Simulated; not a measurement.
## BP (F-43m): V_B, q = −2

Wanted: the geometry of V_B at charge −2 in BP (F-43m), and the states that it brings. We take a cell of 54 host atoms with 1 B taken out.

Method: plane-wave PAW DFT, r2SCAN; relaxation and single points of a defect supercell at fixed charge in a uniform background.

## (1) Set-up

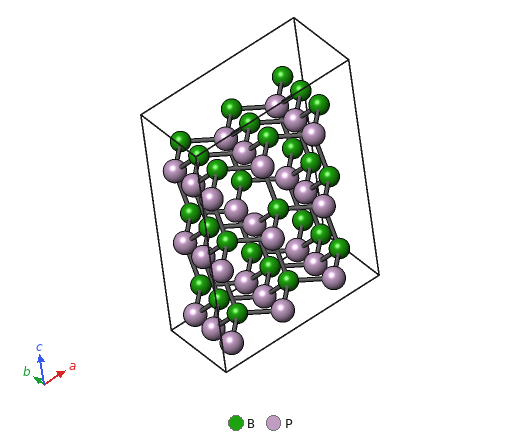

The starting structure, seen slightly off an axis (boron green, phosphorus pink).

The cell holds 53 atoms: 26 B and 27 P. Cell: a = 9.334 Å, b = 9.334 Å, c = 9.334 Å, α = 60.0°, β = 60.0°, γ = 60.0°. It derives from BP (space group F-43m). Nearest the centre at fractional (0.667, 0.333, 0.667): P22 at 1.91 Å, P40 at 1.91 Å, P24 at 1.91 Å, P28 at 1.91 Å, B5 at 3.11 Å, B37 at 3.11 Å, B9 at 3.11 Å, B41 at 3.11 Å. The cell carries charge −2.

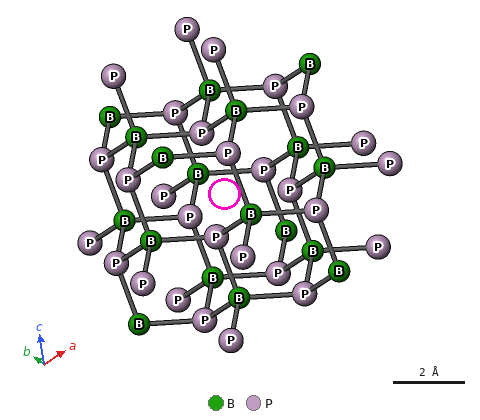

The atoms within 5 Å of the centre. A ring marks the centre wherever it is empty.

The host's dielectric constants go in as inputs: 9.31 for the electrons alone, 9.42 with the ions, computed on the host (DFPT, PBEsol, on the r2SCAN cell), and a cell off the functional's own equilibrium shifts the ionic part.

The relaxed host is scaled by −3.0 % along all axes; the dielectric constants are those of the unstrained host.

The cell's shortest repeat is 9.3 Å.

Spin is on, and the cell's moment is fixed at 1 μB.

## (2) Relaxing the atoms, r2SCAN

Each atom starts 0.05 Å or so off its site in a random direction: a symmetric start keeps its symmetry, and would miss off-centre moves and Jahn–Teller distortions. Forces are taken on a 2×2×2 shifted mesh. The cell holds 2 electrons more than the neutral one, with a uniform background that keeps it neutral on the whole. The electron count is odd, so at least one spin is unpaired; this run locks the moment at 1 μB.

The input, qm2_M1.relax/input.yaml:

```yaml
crystal:
  lattice:
    - [0.0, 6.60041954, 6.60041954]
    - [6.60041954, 0.0, 6.60041954]
    - [6.60041954, 6.60041954, 0.0]
  atoms:
    - { symbol: B, position: [0.0, 0.0, 0.0] }
    - { symbol: P, position: [0.25, 0.25, 0.25] }
    - { symbol: B, position: [0.0, 0.0, 0.33333333] }
    - { symbol: P, position: [0.25, 0.25, 0.58333333] }
    - { symbol: B, position: [0.0, 0.0, 0.66666667] }
    - { symbol: P, position: [0.25, 0.25, 0.91666667] }
    - { symbol: B, position: [0.0, 0.33333333, 0.0] }
    - { symbol: P, position: [0.25, 0.58333333, 0.25] }
    - { symbol: B, position: [0.0, 0.33333333, 0.33333333] }
    - { symbol: P, position: [0.25, 0.58333333, 0.58333333] }
    - { symbol: B, position: [0.0, 0.33333333, 0.66666667] }
    - { symbol: P, position: [0.25, 0.58333333, 0.91666667] }
    - { symbol: B, position: [0.0, 0.66666667, 0.0] }
    - { symbol: P, position: [0.25, 0.91666667, 0.25] }
    - { symbol: B, position: [0.0, 0.66666667, 0.33333333] }
    - { symbol: P, position: [0.25, 0.91666667, 0.58333333] }
    - { symbol: B, position: [0.0, 0.66666667, 0.66666667] }
    - { symbol: P, position: [0.25, 0.91666667, 0.91666667] }
    - { symbol: B, position: [0.33333333, 0.0, 0.0] }
    - { symbol: P, position: [0.58333333, 0.25, 0.25] }
    - { symbol: B, position: [0.33333333, 0.0, 0.33333333] }
    - { symbol: P, position: [0.58333333, 0.25, 0.58333333] }
    - { symbol: B, position: [0.33333333, 0.0, 0.66666667] }
    - { symbol: P, position: [0.58333333, 0.25, 0.91666667] }
    - { symbol: B, position: [0.33333333, 0.33333333, 0.0] }
    - { symbol: P, position: [0.58333333, 0.58333333, 0.25] }
    - { symbol: B, position: [0.33333333, 0.33333333, 0.33333333] }
    - { symbol: P, position: [0.58333333, 0.58333333, 0.58333333] }
    - { symbol: B, position: [0.33333333, 0.33333333, 0.66666667] }
    - { symbol: P, position: [0.58333333, 0.58333333, 0.91666667] }
    - { symbol: B, position: [0.33333333, 0.66666667, 0.0] }
    - { symbol: P, position: [0.58333333, 0.91666667, 0.25] }
    - { symbol: B, position: [0.33333333, 0.66666667, 0.33333333] }
    - { symbol: P, position: [0.58333333, 0.91666667, 0.58333333] }
    - { symbol: B, position: [0.33333333, 0.66666667, 0.66666667] }
    - { symbol: P, position: [0.58333333, 0.91666667, 0.91666667] }
    - { symbol: B, position: [0.66666667, 0.0, 0.0] }
    - { symbol: P, position: [0.91666667, 0.25, 0.25] }
    - { symbol: B, position: [0.66666667, 0.0, 0.33333333] }
    - { symbol: P, position: [0.91666667, 0.25, 0.58333333] }
    - { symbol: B, position: [0.66666667, 0.0, 0.66666667] }
    - { symbol: P, position: [0.91666667, 0.25, 0.91666667] }
    - { symbol: B, position: [0.66666667, 0.33333333, 0.0] }
    - { symbol: P, position: [0.91666667, 0.58333333, 0.25] }
    - { symbol: B, position: [0.66666667, 0.33333333, 0.33333333] }
    - { symbol: P, position: [0.91666667, 0.58333333, 0.58333333] }
    - { symbol: P, position: [0.91666667, 0.58333333, 0.91666667] }
    - { symbol: B, position: [0.66666667, 0.66666667, 0.0] }
    - { symbol: P, position: [0.91666667, 0.91666667, 0.25] }
    - { symbol: B, position: [0.66666667, 0.66666667, 0.33333333] }
    - { symbol: P, position: [0.91666667, 0.91666667, 0.58333333] }
    - { symbol: B, position: [0.66666667, 0.66666667, 0.66666667] }
    - { symbol: P, position: [0.91666667, 0.91666667, 0.91666667] }
  host:
    repeats: [3, 3, 3]
    atoms:
      - { symbol: B, position: [0.0, 0.0, 0.0] }
      - { symbol: P, position: [0.75, 0.75, 0.75] }
total_charge: -2
basis:
  ecutwfc: 500
  xc_grid: 2
hamiltonian:
  xc: r2scan
  pseudopotentials: { kind: paw, paw: { folder: soft_1 } }
kpoints:
  mp_grid: { grid: [2, 2, 2], shift: [0.5, 0.5, 0.5] }
magnetization:
  spin_polarized: true
  initial_magnetization: 1
  spin_locking: { lock_magnetization: hard }
scf:
  occupations: { method: fixed }
  max_iter: 60
output:
  forces: true
  charged_corrections:
    epsilon: 9.31
    static_epsilon: 9.42
    defect_position: [0.666667, 0.333333, 0.666667]
relax:
  f_tol: 0.02
  max_steps: 80
  random_displacement: { amplitude: 0.05, seed: 2818 }
checkpoint:
  write: "../qm2_M1.relax.run"
  compress: false
  write_wavefunctions: true
  write_every: 100000
```

Run with:

```console
$ dft run input.yaml --threads 4 --pin off --max-ram 7536MiB --backend cpu --events-out ev --progress --plain --runs-dir out
```

Numbers of over 12 decimals in the logs are rounded to 6 here.

Log:

```text
[... repeated set-up lines and file paths are left out, and long positions are rounded to six places ...]
Warning: This run holds its total moment fixed (magnetization.spin_locking.lock_magnetization: hard) and mixes its density by anderson or broyden (scf.mixing.algorithm, typed or taken by auto). [...]
Engine: dft, aarch64-unknown-linux-gnu
Pseudopotentials: kind: paw
Pseudopotential: B, paw, valence charge 3, recommended cutoff 500 eV (meta_gga), soft_1/B.paw
Pseudopotential: P, paw, valence charge 5, recommended cutoff 500 eV (meta_gga), soft_1/P.paw
Functional definition: r2SCAN
  parameter k0 = 0.174
  parameter k1 = 0.065
  parameter a1 = 4.9479
  exchange = r2scan_x(k0 = k0, k1 = k1, a1 = a1)
  correlation = r2scan_c
Crystal: 53 atoms, lattice volume = 575.102 Å³
Basis set: ecut = 500 eV, 14553 PW (Γ), exchange–correlation on 144×144×144 points (8 copies of the dense FFT grid, shifted against one another)
Bands: 161, of which v1, the nominal top of the filled ones, is band 108 counted from 1 (107 counted from 0)
Symmetry: 1 space group operations
k-points: 4 of 8 (time reversal used)
Non-local potential: B, projectors of the file, l = 0: 2, l = 1: 2, l = 2: 1
Non-local potential: P, projectors of the file, l = 0: 2, l = 1: 2, l = 2: 1
PAW form: soft (Blöchl's): semilocal exchange-correlation on the pseudo side does not see the compensation charge
PAW frozen core: B, regenerated for the run's functional (the file was generated under x = pbe(κ = 0.804, μ = 0.219515), c = pbe(β = 0.066725))
PAW frozen core: P, regenerated for the run's functional (the file was generated under x = pbe(κ = 0.804, μ = 0.219515), c = pbe(β = 0.066725))
PAW one-centre angular grid: B, 302 points (default); XC on 223 of its mesh's 2233 points in the sphere
PAW one-centre angular grid: P, 302 points (default); XC on 160 Gauss nodes
Initial density: superposition of atomic densities (chi_scale 0.1, normalization cell)
Starting moments: Σ|m| = 1 μB on 53 of 53 sites
Initial wavefunctions: pseudopotential atomic-orbital guess
Functional: x = r2scan, c = r2scan; τ floored in thin density (d = 2e-4 eV/Å³)
SCF iter   1: F=—  HF=-24575.449221 eV  |F-HF|=—  |Δ(HF+E_count)|=         —  Δρ=4.83e-2 (↑4.82e-2 ↓4.83e-2)  dr2=5.78e1  dr2_τ=1.83e0  dr2_m=3.86e-2  M=1.000 μB ∫|m|=1.002 μB  β_m=1.20  ethr=3.10e-3  ⟨swp⟩=5.8  Hψ=4635  notcnv=0  defer=386
preconditioner: auto → Resta (q_TF=auto, 2.316 Å⁻¹)  ε∞=4.5  [insulator: Δε(μ)=0.024 eV  Ē_g=12.188 eV  n_scr=112 (ndim 8)  ℏωp=22.7 eV  f_vac=0.000  ε∞_Penn≈4.5]
spin=Collinear: Resta preconditioning applied to the charge; magnetization (m = ρ↑ − ρ↓) channel mixes plain (no charge-response kernel on spin).
SCF iter   2: F=—  HF=-24567.903287 eV  |F-HF|=—  |Δ(HF+E_count)|=    7.55e0  Δρ=3.32e-2 (↑3.32e-2 ↓3.32e-2)  dr2=2.60e1  dr2_τ=5.82e-2  dr2_m=8.35e-4  M=1.000 μB ∫|m|=1.075 μB  β_m=1.20  ethr=3.10e-3  ⟨swp⟩=2.1  Hψ=2237  notcnv=0  defer=393  κ⁻¹=1.0e0(r=1)
SCF iter   3: F=—  HF=-24563.439539 eV  |F-HF|=—  |Δ(HF+E_count)|=    4.46e0  Δρ=1.13e-2 (↑1.11e-2 ↓1.13e-2)  dr2=2.65e0  dr2_τ=1.18e-2  dr2_m=1.01e-3  M=1.000 μB ∫|m|=1.140 μB  β_m=1.20  ethr=3.10e-3  ⟨swp⟩=2.5  Hψ=1834  notcnv=0  defer=404  κ⁻¹=6.6e-2(r=2)
SCF iter   4: F=—  HF=-24563.321315 eV  |F-HF|=—  |Δ(HF+E_count)|=   1.18e-1  Δρ=5.57e-3 (↑5.56e-3 ↓5.57e-3)  dr2=7.19e-1  dr2_τ=2.47e-3  dr2_m=1.66e-4  M=1.000 μB ∫|m|=1.120 μB  β_m=1.20  ethr=1.23e-3  ⟨swp⟩=3.0  Hψ=1759  notcnv=0  defer=406  κ⁻¹=5.5e-3(r=3)
SCF iter   5: F=—  HF=-24563.288041 eV  |F-HF|=—  |Δ(HF+E_count)|=   3.33e-2  Δρ=1.03e-3 (↑9.92e-4 ↓1.03e-3)  dr2=1.47e-2  dr2_τ=4.85e-4  dr2_m=3.43e-4  M=1.000 μB ∫|m|=1.098 μB  β_m=1.20  ethr=3.34e-4  ⟨swp⟩=2.9  Hψ=1775  notcnv=0  defer=409  κ⁻¹=1.2e-4(r=4)
SCF iter   6: F=—  HF=-24563.293184 eV  |F-HF|=—  |Δ(HF+E_count)|=   5.14e-3  Δρ=7.56e-4 (↑7.10e-4 ↓7.56e-4)  dr2=7.44e-3  dr2_τ=1.85e-4  dr2_m=1.51e-4  M=1.000 μB ∫|m|=1.111 μB  β_m=1.20  ethr=6.83e-6  ⟨swp⟩=3.1  Hψ=1630  notcnv=0  defer=412  κ⁻¹=8.0e-5(r=5)
SCF iter   7: F=—  HF=-24563.295170 eV  |F-HF|=—  |Δ(HF+E_count)|=   1.99e-3  Δρ=6.06e-4 (↑4.79e-4 ↓6.06e-4)  dr2=6.11e-3  dr2_τ=8.47e-5  dr2_m=1.15e-4  M=1.000 μB ∫|m|=1.107 μB  β_m=1.20  ethr=3.46e-6  ⟨swp⟩=2.6  Hψ=1866  notcnv=0  defer=412  κ⁻¹=1.5e-5(r=6)
SCF iter   8: F=—  HF=-24563.295694 eV  |F-HF|=—  |Δ(HF+E_count)|=   5.24e-4  Δρ=4.35e-4 (↑3.75e-4 ↓4.35e-4)  dr2=3.41e-3  dr2_τ=4.49e-5  dr2_m=2.55e-5  M=1.000 μB ∫|m|=1.101 μB  β_m=1.20  ethr=2.84e-6  ⟨swp⟩=2.2  Hψ=1678  notcnv=0  defer=412  κ⁻¹=6.7e-6(r=7)
SCF iter   9: F=—  HF=-24563.295974 eV  |F-HF|=—  |Δ(HF+E_count)|=   2.80e-4  Δρ=2.11e-4 (↑1.58e-4 ↓2.11e-4)  dr2=6.11e-4  dr2_τ=8.86e-6  dr2_m=8.05e-5  M=1.000 μB ∫|m|=1.106 μB  β_m=1.20  ethr=1.58e-6  ⟨swp⟩=2.9  Hψ=1801  notcnv=0  defer=412  κ⁻¹=3.0e-6(r=8)
SCF iter  10: F=—  HF=-24563.296355 eV  |F-HF|=—  |Δ(HF+E_count)|=   3.81e-4  Δρ=2.08e-4 (↑8.17e-5 ↓2.08e-4)  dr2=6.84e-4  dr2_τ=4.33e-6  dr2_m=6.35e-5  M=1.000 μB ∫|m|=1.106 μB  β_m=1.20  ethr=2.84e-7  ⟨swp⟩=2.8  Hψ=1829  notcnv=0  defer=412  κ⁻¹=1.6e-6(r=8)
SCF iter  11: F=—  HF=-24563.296429 eV  |F-HF|=—  |Δ(HF+E_count)|=   7.47e-5  Δρ=1.59e-4 (↑6.46e-5 ↓1.59e-4)  dr2=3.94e-4  dr2_τ=2.43e-6  dr2_m=3.60e-5  M=1.000 μB ∫|m|=1.105 μB  β_m=1.20  ethr=2.84e-7  ⟨swp⟩=2.0  Hψ=1603  notcnv=0  defer=412  κ⁻¹=7.8e-6(r=8)
SCF iter  12: F=—  HF=-24563.296515 eV  |F-HF|=—  |Δ(HF+E_count)|=   8.52e-5  Δρ=5.52e-5 (↑3.06e-5 ↓5.52e-5)  dr2=5.07e-5  dr2_τ=3.37e-7  dr2_m=4.16e-6  M=1.000 μB ∫|m|=1.106 μB  β_m=1.20  ethr=1.83e-7  ⟨swp⟩=3.4  Hψ=1893  notcnv=0  defer=412  κ⁻¹=4.8e-6(r=8)
SCF iter  13: F=—  HF=-24563.296520 eV  |F-HF|=—  |Δ(HF+E_count)|=   5.30e-6  Δρ=3.65e-5 (↑2.43e-5 ↓3.65e-5)  dr2=2.40e-5  dr2_τ=1.40e-7  dr2_m=1.37e-6  M=1.000 μB ∫|m|=1.106 μB  β_m=1.20  ethr=2.36e-8  ⟨swp⟩=2.6  Hψ=1691  notcnv=0  defer=412  κ⁻¹=2.8e-4(r=8)
SCF iter  14: F=—  HF=-24563.296523 eV  |F-HF|=—  |Δ(HF+E_count)|=   2.87e-6  Δρ=1.80e-5 (↑1.17e-5 ↓1.80e-5)  dr2=4.31e-6  dr2_τ=4.24e-8  dr2_m=5.00e-7  M=1.000 μB ∫|m|=1.106 μB  β_m=1.20  ethr=4.65e-9  ⟨swp⟩=3.0  Hψ=4099  notcnv=0  κ⁻¹=1.4e-4(r=8)
SCF iter  15: F=—  HF=-24563.296524 eV  |F-HF|=—  |Δ(HF+E_count)|=   1.62e-6  Δρ=5.81e-6 (↑3.91e-6 ↓5.81e-6)  dr2=4.66e-7  dr2_τ=9.22e-9  dr2_m=4.41e-8  M=1.000 μB ∫|m|=1.106 μB  β_m=1.20  ethr=2.00e-9  ⟨swp⟩=4.6  Hψ=3201  notcnv=0  κ⁻¹=5.3e-5(r=8)
SCF iter  16: F=-24563.296524 eV  HF=-24563.296524 eV  |F-HF|=1.95e-8  |Δ(HF+E_count)|=   6.45e-8  Δρ=2.42e-6 (↑2.42e-6 ↓2.35e-6)  dr2=9.30e-8  dr2_τ=4.08e-9  dr2_m=1.02e-9  M=1.000 μB ∫|m|=1.106 μB  ethr=2.17e-10  ⟨swp⟩=3.6  Hψ=2872  notcnv=0
SCF 1 converged in 16 iterations: F = -24563.296524 eV  dr2 = 9.30e-8
  greatest PAW one-centre occupation: 0.791 electrons in one spin orbital (limit 2), on the P atom at site 23 (counted from 0), in its partial waves of l = 0
relax step   1: F+E_penalty+E_count = -24563.29652446 eV  Δ(F+E_penalty+E_count) = +0.000e0 eV  max|allowed force component| = 2.322e0 eV/Å  Δτ_max = 0.0000 Å  (16 SCF iters, dr2 threshold 1.00e-5 eV, accepted)
[... the SCF cycles and remarks between the steps are left out from here to the last step ...]
relax step   2: F+E_penalty+E_count = -24564.94020932 eV  Δ(F+E_penalty+E_count) = -1.644e0 eV  max|allowed force component| = 1.020e0 eV/Å  Δτ_max = 0.1189 Å  (11 SCF iters, dr2 threshold 1.00e-4 eV, accepted)
relax step   3: F+E_penalty+E_count = -24565.35853010 eV  Δ(F+E_penalty+E_count) = -4.183e-1 eV  max|allowed force component| = 1.402e-1 eV/Å  Δτ_max = 0.0446 Å  (8 SCF iters, dr2 threshold 6.51e-5 eV, accepted)
relax step   4: F+E_penalty+E_count = -24565.36189130 eV  Δ(F+E_penalty+E_count) = -3.361e-3 eV  max|allowed force component| = 1.160e-1 eV/Å  Δτ_max = 0.0449 Å  (11 SCF iters, dr2 threshold 1.23e-6 eV, accepted)
relax step   5: F+E_penalty+E_count = -24565.36876026 eV  Δ(F+E_penalty+E_count) = -6.869e-3 eV  max|allowed force component| = 1.089e-2 eV/Å  Δτ_max = 0.0215 Å  (10 SCF iters, dr2 threshold 8.41e-7 eV, accepted)
iter 1 solved again at ethr=4.44e-12 eV; its pass at ethr=3.10e-3 eV (dr2=9.54e-9 eV) is discarded
SCF iter   1: F=—  HF=-24565.368760 eV  |F-HF|=—  |Δ(HF+E_count)|=         —  Δρ=7.88e-7 (↑6.46e-7 ↓7.88e-7)  dr2=9.54e-9  dr2_τ=8.50e-11  dr2_m=7.69e-10  M=1.000 μB ∫|m|=1.087 μB  β_m=1.20  ethr=4.44e-12  ⟨swp⟩=1.0  Hψ=3040  notcnv=0  defer=412
SCF iter   2: F=-24565.368760 eV  HF=-24565.368760 eV  |F-HF|=1.72e-9  |Δ(HF+E_count)|=   4.35e-9  Δρ=6.10e-7 (↑4.51e-7 ↓6.10e-7)  dr2=7.69e-9  dr2_τ=3.04e-11  dr2_m=1.87e-10  M=1.000 μB ∫|m|=1.087 μB  ethr=4.43e-12  ⟨swp⟩=1.9  Hψ=2969  notcnv=0
SCF 6 converged in 2 iterations: F = -24565.368760 eV  dr2 = 7.69e-9
relax step   6: F+E_penalty+E_count = -24565.36876026 eV  Δ(F+E_penalty+E_count) = -1.524e-9 eV  max|allowed force component| = 1.087e-2 eV/Å  Δτ_max = 0.0000 Å  (2 SCF iters, accepted)
NSCF: frozen V_eff on 4 k-points
the band table was solved once a step of the walk had ended and its energy, with any forces and stress, was formed, with the checks that follow a solve (7845 applications of the Hamiltonian). They found nothing against the state; [...]
iter 1 solved again at ethr=3.57e-12 eV; its pass at ethr=3.10e-3 eV (dr2=7.67e-9 eV) is discarded
SCF iter   1: F=—  HF=-24565.368760 eV  |F-HF|=—  |Δ(HF+E_count)|=         —  Δρ=6.11e-7 (↑4.50e-7 ↓6.11e-7)  dr2=7.67e-9  dr2_τ=3.04e-11  dr2_m=1.90e-10  M=1.000 μB ∫|m|=1.087 μB  β_m=1.20  ethr=3.57e-12  ⟨swp⟩=1.0  Hψ=3600  notcnv=0
SCF iter   2: F=-24565.368760 eV  HF=-24565.368760 eV  |F-HF|=1.08e-9  |Δ(HF+E_count)|=  8.77e-10  Δρ=4.29e-7 (↑3.60e-7 ↓4.29e-7)  dr2=4.52e-9  dr2_τ=1.41e-11  dr2_m=2.71e-11  M=1.000 μB ∫|m|=1.087 μB  ethr=3.57e-12  ⟨swp⟩=3.0  Hψ=2230  notcnv=0
SCF 7 converged in 2 iterations: F = -24565.368760 eV  dr2 = 4.52e-9
NSCF: frozen V_eff on 4 k-points
the band table was solved once a step of the walk had ended and its energy, with any forces and stress, was formed, with the checks that follow a solve (4792 applications of the Hamiltonian). They found nothing against the state; [...]
SCF converged after 2 iterations
Stability not checked: this state was not tested for a lower state beside it, because the mixer in use, unlike msr1, does not test its closes by its own steps (another_mixer; see scf.mixing.algorithm and scf.lower_state_search)
Magnetization: 1.0000 μB (108.0000 up, 107.0000 down)
Absolute magnetization: 1.0895 μB (∫|ρ↑−ρ↓|, with the PAW one-centre terms)
Spin contamination: 0.0052 ħ² per cell (⟨S²⟩ above its minimum at these occupations)
Per-site moments (μB) at R_I (Å): [(2.3806752204365336e-5, 0.787171), (0.014808, 0.786626), (0.000733443, 0.787532), [... 50 left out ...]
Free energy (F): -24565.368760 eV
Harris-Foulkes:  -24565.368760 eV  (|F-HF|=1.08e-9)
Internal energy: -24565.368760 eV  (E = F + TS)
E sigma→0 (E₀):  -24565.368760 eV
Fermi energy:    11.376258 (↑ 11.088132, ↓ 11.376258) eV
--- Per-component energies (eV) ---
  E_band       = 694.632726
  E_kinetic    = 3361.442418
  E_local      = -1463.179914  (includes V_loc(G=0)·N_el)
  E_nonlocal   = 1060.226599
  E_hartree    = 433.776291
  E_xc         = -2768.672933
  E_vxc        = -2986.504367  (∫ρ·V_xc dr)
  E_paw        = -17360.250837  (= ΣΔE_a)
  E_vpaw       = -280.615269  (= ΣTr[D̂ρ^β])
  E_aug_tail   = 0.000011  (compensation charges beyond the density's cutoff)
  E_vtau       = 135.710695  (kinetic-family band-sum trace: ∫τ·v_τ [+ j·A + Jᵃ·Aᵃ] dr)
  E_ewald      = -7825.778156
  E_core_change = -2.932238  (= ΣΔE_core)
  E_smearing   = -0.000000  (= −TS)
  E_closure    = 0.000000  (closes the sum)
  E_deformation_potential = -35.129589  (in the stress; not in F)
  Σ components = -24565.368760   (vs F -24565.368760, Δ=0.00e0)
--- Forces (eV/Å), atoms counted from 1 ---
  atom   1  B      0.00018780    -0.00028642     0.00053423
  atom   2  P     -0.00042230     0.00570133    -0.00050676
  [... 8 atoms left out ...]
  atom  11  B      0.00105951     0.00425302     0.00434180
  [... 10 atoms left out ...]
  atom  22  P     -0.00362339    -0.00503364    -0.00141278
  [... 1 atom left out ...]
  atom  24  P      0.00382512     0.00637931    -0.00727068
  atom  25  B     -0.00116829    -0.00069933     0.00020634
  [... 2 atoms left out ...]
  atom  28  P      0.00127964    -0.00022432    -0.00043721
  [... 6 atoms left out ...]
  atom  35  B     -0.00095467    -0.00360465    -0.00005847
  [... 4 atoms left out ...]
  atom  40  P      0.00140477    -0.00307058     0.00055124
  [... 2 atoms left out ...]
  atom  43  B     -0.00262300    -0.00104712    -0.00001372
  [... 6 atoms left out ...]
  atom  50  B     -0.00388111    -0.00211026     0.00102809
  [... 1 atom left out ...]
  atom  52  B      0.00014773    -0.00253865     0.00277518
  [... 1 atom left out ...]
  max |Σ_I F_I| component: 1.15e-3 eV/Å
--- Charged-cell corrections in eV (Makov–Payne, q = -2.000 e, ε = 9.420) ---
  F (periodic)     = -24565.368760  (uncorrected; the corrections below are reported, never added to it)
  E_corr1          = +1.061832  (monopole, q²α_M/2εL)
  F Makov-Payne    = -24564.306929  (F + E_corr1; no measured alignment; for a localised charge, not one spread in a band: unchecked)
  no potential alignment in this run, which stands beside a crystal: run the host's input off dft write-host-input, and read the two finished runs by dft place-levels (neither reads a slab, a wire or a sheet, whose cell leaves a vacuum)
--- Band table (eV; the first three rows and the last of 8) ---
  k-point 0 ↑: bands = ["-6.6550", "-5.5445", "-4.8636", "-4.8631", [... 153 left out ...] "16.8192", "16.8603", "17.0583", "17.0643"]
  k-point 1 ↑: bands = ["-6.3012", "-5.8958", "-5.5521", "-5.1957", [... 153 left out ...] "16.9294", "17.0062", "17.0673", "17.1256"]
  [... further k-points left out ...]
--- Relaxed structure (6 steps of the walk, 6 accepted, 0 SCFs on fresh bases) ---
  F+E_penalty+E_count = -24565.36876026 eV   max|allowed force component| = 1.087e-2 eV/Å
  atoms:
    - { symbol: B, position: [-0.000843, 0.000244, 0.000408] }
    - { symbol: P, position: [0.248427, 0.250825, 0.249665] }
    [... 8 atoms left out ...]
    - { symbol: B, position: [-0.001180, 0.331858, 0.666361] }
    [... 10 atoms left out ...]
    - { symbol: P, position: [0.587495, 0.256825, 0.588700] }
    [... 1 atom left out ...]
    - { symbol: P, position: [0.592132, 0.255003, 0.899834] }
    - { symbol: B, position: [0.338232, 0.332414, -0.002974] }
    [... 2 atoms left out ...]
    - { symbol: P, position: [0.587233, 0.568953, 0.588442] }
    [... 6 atoms left out ...]
    - { symbol: B, position: [0.335412, 0.666346, 0.665400] }
    [... 4 atoms left out ...]
    - { symbol: P, position: [0.898754, 0.254945, 0.593301] }
    [... 2 atoms left out ...]
    - { symbol: B, position: [0.665088, 0.331853, 0.000112] }
    [... 6 atoms left out ...]
    - { symbol: B, position: [0.664131, 0.666377, 0.336643] }
    [... 1 atom left out ...]
    - { symbol: B, position: [0.663825, 0.666647, 0.665112] }
    [... 1 atom left out ...]
```

Run time: 7.6 min. Hardware: 4 threads of Arm Neoverse V1, shared host; peak memory 3.3 GiB; 30 min of CPU time.

(Part 1 of 2 ends here.)

[Logs are printed without paths, hosts, clocks, repeated set-up lines and the standing remarks that a program may print on its own settings, such as how far it seeks lower states.]

[Hosts, paths, dates, database ids (printed as entryN), source tags and the programs' standing remarks are cut or masked in the printed files.]

[A defect's name tells the site on which it was built; relaxed atoms can leave that site.]

[For some hosts the program warned that the k-mesh of the response run may be too coarse for force constants and the static dielectric constant; such warnings are not shown here.]
